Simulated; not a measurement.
# CaO (Fm-3m): Hf_Ca, q = 0, part 2 of 2

Wanted: the geometry of Hf_Ca at charge 0 in CaO (Fm-3m), and the states that it brings. We take a cell of 54 host atoms with 1 Ca taken out and 1 Hf put in.

Plane-wave PAW DFT, r2SCAN; relaxation and single points of a defect supercell.

So far: The starting structure; Relaxation, r2SCAN.

## (3) Single point

Level of this step: plane-wave PAW DFT, r2SCAN; single point of a neutral defect supercell on the structure relaxed with r2SCAN; PAW set soft_1.

The relaxed structure is kept and the sampling changed to a 2×2×2 shifted mesh. This run also reports how far each state near the gap is spread.

The sampling is now a 2×2×2 shifted mesh.

File q0.point/input.yaml:

```yaml
crystal:
  checkpoint: "../q0.relax.run"
  host: checkpoint
basis:
  ecutwfc: 500
  xc_grid: 2
hamiltonian:
  xc: r2scan
  pseudopotentials: { kind: paw, paw: { folder: soft_1 } }
kpoints:
  mp_grid: { grid: [2, 2, 2], shift: [0.5, 0.5, 0.5] }
scf:
  occupations: { method: fermi_dirac, width: 0.01 }
  max_iter: 60
output:
  forces: true
  eigenvalues: true
  charged_corrections:
    epsilon: 3.85
    static_epsilon: 16.67
    defect_position: [0.666667, 0.666667, 0.333333]
  eigenstates: { localisation: true }
  populations: true
  band_densities: [{ bands: [v1, v1] }, { bands: [c1, c1] }]
  write_density: true
  write_potential: true
  volumetric_format: npy
checkpoint:
  read: "../q0.relax.run"
  write: "../q0.point.run"
  compress: false
  write_wavefunctions: false
  write_every: 100000
```

Command:

```bash
dft run input.yaml --threads 4 --pin off --max-ram 15073MiB --backend cpu --events-out ev --progress --plain --runs-dir out
```

Numbers of over 12 decimals in the logs are rounded to 6 here.

What it wrote:

```text
[...]
crystal.checkpoint: the structure is that of <dir>, a `relax` run, at its step 9: its result, under r2scan at a charge of 0 e; 54 atoms read, 0 with a starting moment; crystal.structure_sha256 for this input is
[...]
Crystal: 54 atoms, lattice volume = 744.345 Å³
Basis set: ecut = 500 eV, 18883 PW (Γ), exchange–correlation on 150×150×150 points (8 copies of the dense FFT grid, shifted against one another)
Bands: 278, of which v1, the nominal top of the filled ones, is band 224 counted from 1 (223 counted from 0)
Symmetry: 1 space group operations
[...]
k-points: 4 of 8 (time reversal used)
[...]
Stability of the state it starts from, as read at its close in the unpolarized treatment: not read negative (Ritz values of 1 − χ₀K, real part plus size of imaginary part, from 1.0 to 1.8, by its mixing steps under no symmetry)
[...]
SCF iter   8: F=-78550.187532 eV  HF=-78550.187532 eV  |F-HF|=8.37e-9  |Δ(HF+E_count)|=   2.66e-7  Δρ=3.04e-6  dr2=5.06e-8  dr2_τ=5.11e-9  ethr=2.23e-11  ⟨swp⟩=22.8  Hψ=10179  notcnv=0
SCF 1 converged in 8 iterations: F = -78550.187532 eV  dr2 = 5.06e-8
[...]
SCF converged after 8 iterations
Free energy (F): -78550.187532 eV
[...]
Internal energy: -78550.185839 eV  (E = F + TS)
E sigma→0 (E₀):  -78550.186686 eV
Entropy (-TS):   -0.001693 eV (-0.031 meV/atom)
Fermi energy:    12.166850 eV
[...]
--- Forces (eV/Å), atoms counted from 1 ---
  atom   1  Ca    -0.07819857    -0.08583797    -0.00335531
  atom   2  O      0.01255444     0.01386119    -0.07291866
  [... 10 atoms left out ...]
  atom  13  Ca    -0.06016143     0.14789556     0.07340683
  [... 14 atoms left out ...]
  atom  28  O      0.10554734     0.11485989    -0.04175673
  [... 3 atoms left out ...]
  atom  32  O     -0.08620134     0.12229238     0.10174566
  [... 1 atom left out ...]
  atom  34  O     -0.13567311     0.08565346    -0.09621803
  [... 2 atoms left out ...]
  atom  37  Ca     0.14395648    -0.06306388     0.07133223
  [... 6 atoms left out ...]
  atom  44  O      0.13142627    -0.08754303     0.09102284
  [... 1 atom left out ...]
  atom  46  O      0.08614866    -0.12292956    -0.10766907
  [... 3 atoms left out ...]
  atom  50  O     -0.10324877    -0.11348600     0.03898025
  atom  51  Hf     0.00130919    -0.00410067    -0.00242140
  [... 1 atom left out ...]
  atom  53  Ca     0.05384424     0.04976557     0.17201528
  [... 1 atom left out ...]
  max |Σ_I F_I| component: 5.18e-2 eV/Å
--- Band table (eV) ---
[...]
[... further k-points left out ...]
--- Löwdin populations: 54 sites ---
  site symbol       q [e]
     0     Ca      8.3311
     1      O      7.3629
  [... 10 atoms left out ...]
    12     Ca      8.3270
  [... 14 atoms left out ...]
    27      O      7.1476
  [... 3 atoms left out ...]
    31      O      7.1592
  [... 1 atom left out ...]
    33      O      7.1601
  [... 2 atoms left out ...]
    36     Ca      8.3269
  [... 6 atoms left out ...]
    43      O      7.1599
  [... 1 atom left out ...]
    45      O      7.1592
  [... 3 atoms left out ...]
    49      O      7.1477
    50     Hf     24.9060
  [... 1 atom left out ...]
    52     Ca      8.3286
  [... 1 atom left out ...]
  spilling = 0.019993 (of n_electrons = 448.000000)
--- Band densities, each state counted as filled ---
  window                                       electrons  max residual (eV)  cut levels
  bands: [v1, v1]                               2.000000             2.6e-9           0
  bands: [c1, c1]                               2.000000             2.7e-4           0
```

Run time: 96 s. Hardware: 4 threads of Arm Neoverse V2, shared host; peak memory 4.9 GiB.

In the SCF lines HF is the Harris–Foulkes energy and dr2 the Hartree energy of the density residual, in eV; the loop may stop once dr2 is under the threshold and the program's other checks hold. Hψ counts applications of the Hamiltonian.

Under r2SCAN at a 2×2×2 shifted mesh the largest force component on this structure is 0.18 eV/Å, so it isn't at rest in these settings.

States next to the filling edge at the first k-point, on the run's own zero (eigenstates.tsv). The participation number counts the atoms that a state is spread over, of 54; bands count from 0.

```
spin  band  energy (eV)  occupation  participation  largest share on  share
both   218        7.322        2.00           18.0               O26   0.11
both   219        7.345        2.00           17.6               O26   0.10
both   220        7.442        2.00           21.6               O26   0.07
both   221        7.577        2.00           22.4               O26   0.07
both   222        7.578        2.00           22.4               O26   0.07
both   223       12.135        1.92           29.8              Hf51   0.12
both   224       12.199        0.08           33.2              Hf51   0.10
both   225       12.233        0.00           30.5              Hf51   0.12
both   226       12.744        0.00           42.9              Hf51   0.04
both   227       12.776        0.00           41.4              Hf51   0.05
both   228       12.783        0.00           42.0              Hf51   0.05
```

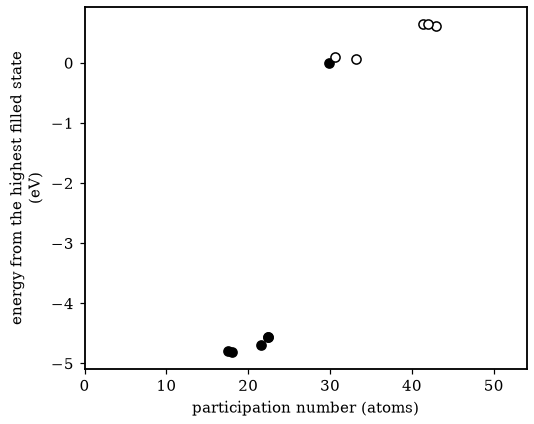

States next to the filling edge at the first k-point: energy against spread. Filled marks are occupied, open marks empty.

Under r2SCAN at the first k-point of a 2×2×2 shifted mesh, the highest filled state is spread over 30 of 54 atoms, and the lowest empty one, 0.06 eV above it, is spread over 33 of 54 atoms.

Löwdin populations of the atoms near the centre, and their excess over far atoms of the same element, which can also hold differences between inequivalent host sites (the log counts sites from 0):

```
atom  distance from the centre (Å)  electrons  excess
Hf51                          0.01     24.906       -
 O50                          2.15      7.148  -0.214
 O28                          2.16      7.148  -0.214
 O46                          2.19      7.159  -0.203
 O44                          2.19      7.160  -0.202
 O34                          2.19      7.160  -0.202
 O32                          2.19      7.159  -0.203
Ca13                          3.39      8.327  -0.006
```

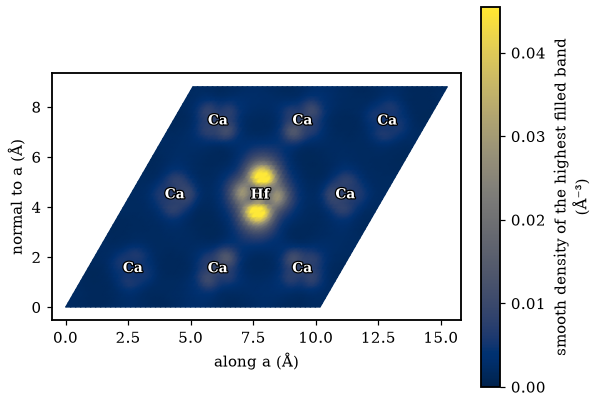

Smooth density of the highest filled band in the ac plane at fractional y = 0.667, through the centre, with atoms of Ca and Hf within 0.45 Å of it.

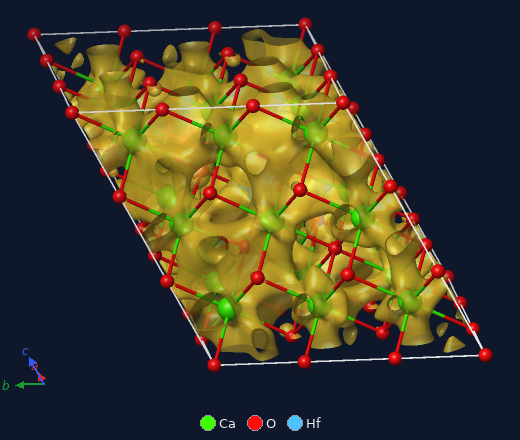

Surface of smooth density of the highest filled band = 0.0025 Å⁻³, which holds about 70 % of the integral of its size. Bonds to atoms that aren't drawn are left out.

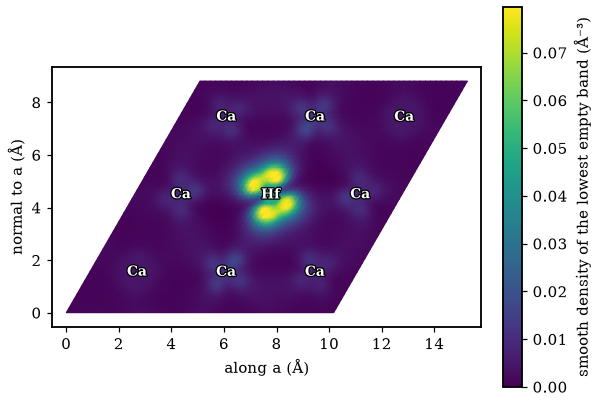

Smooth density of the lowest empty band in the ac plane at fractional y = 0.667, through the centre, with atoms of Ca and Hf within 0.45 Å of it.

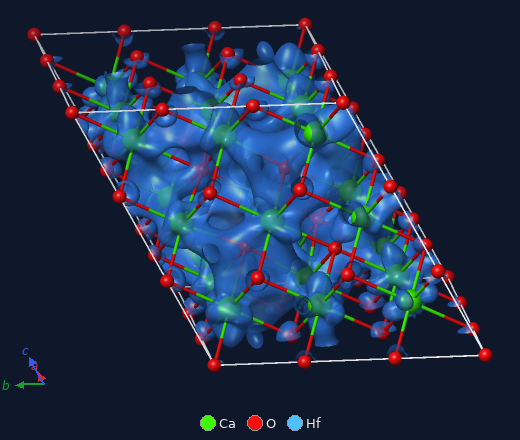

Surface of smooth density of the lowest empty band = 0.0027 Å⁻³, which holds about 70 % of the integral of its size. Bonds to atoms that aren't drawn are left out.

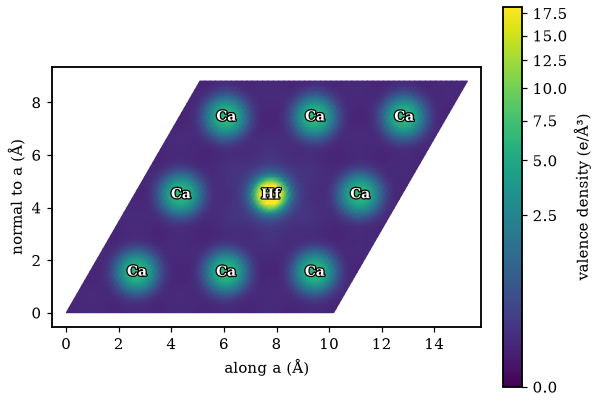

Valence density in the ac plane at fractional y = 0.667, through the centre, with atoms of Ca and Hf within 0.45 Å of it. It is the smooth field of the valence electrons, not physical close to the nuclei. The colour scale is stretched toward low values.

From the caveats of place-levels on the r2SCAN run of this state at a 2×2×2 shifted mesh, each cut to its opening words:

- charge 0: its alignment with the host at atomic sites is doubtful: the cell is too small to show whether the defect's potential has decayed: take a larger one

## (4) Results

| Item | Value |
| --- | --- |
| charge | 0 |
| total moment | none, the run has no spin polarisation |
| energy gained in the first finished relaxation of this state as set up | 1.51 eV, from the randomly displaced start |
| largest displacement from the ideal sites | 0.24 Å |
| neighbours of Hf51 | O 2.16, O 2.16, O 2.19, O 2.19, O 2.19, O 2.19 Å |
| move of Hf51 off its site | 0.00 Å |
| highest filled state at the first k-point | spread over 30 of 54 atoms |
| lowest empty state at the first k-point | 0.06 eV above it, spread over 33 of 54 atoms |

At charge 0 the cell relaxes by 1.51 eV from its start (a figure that depends in part on that start) in its first finished relaxation; after the last one (r2SCAN) atoms stand up to 0.24 Å from the ideal sites; at the first k-point the highest filled state is spread over 30 of 54 atoms and the lowest empty one lies 0.06 eV above it. place-levels (r2SCAN) holds charge 0 at 0 μB (lowest) and 2 μB (0.26 eV over the lowest), and puts (+1/0) at 4.21 eV and (0/−1) at 4.26 eV (with band filling) above the valence top, with a gap of 4.20 eV. The energy fell by 1.507 eV from the randomly displaced start; against the sites as typed, O28 ends farthest off, by 0.24 Å, once the mean shift is taken out. Limits: r2SCAN makes the gap too small and tends to spread out bound carriers; spin–orbit coupling, which can matter with heavy atoms, is left out; force components of up to 0.18 eV/Å remain in a run at the final settings.

[Logs are printed without paths, hosts, clocks, repeated set-up lines and the standing remarks that a program may print on its own settings, such as how far it seeks lower states.]

[Hosts, paths, dates, database ids (printed as entryN), source tags and the programs' standing remarks are cut or masked in the printed files.]

[A defect's name tells the site on which it was built; relaxed atoms can leave that site.]

[For some hosts the program warned that the k-mesh of the response run may be too coarse for force constants and the static dielectric constant; such warnings are not shown here.]
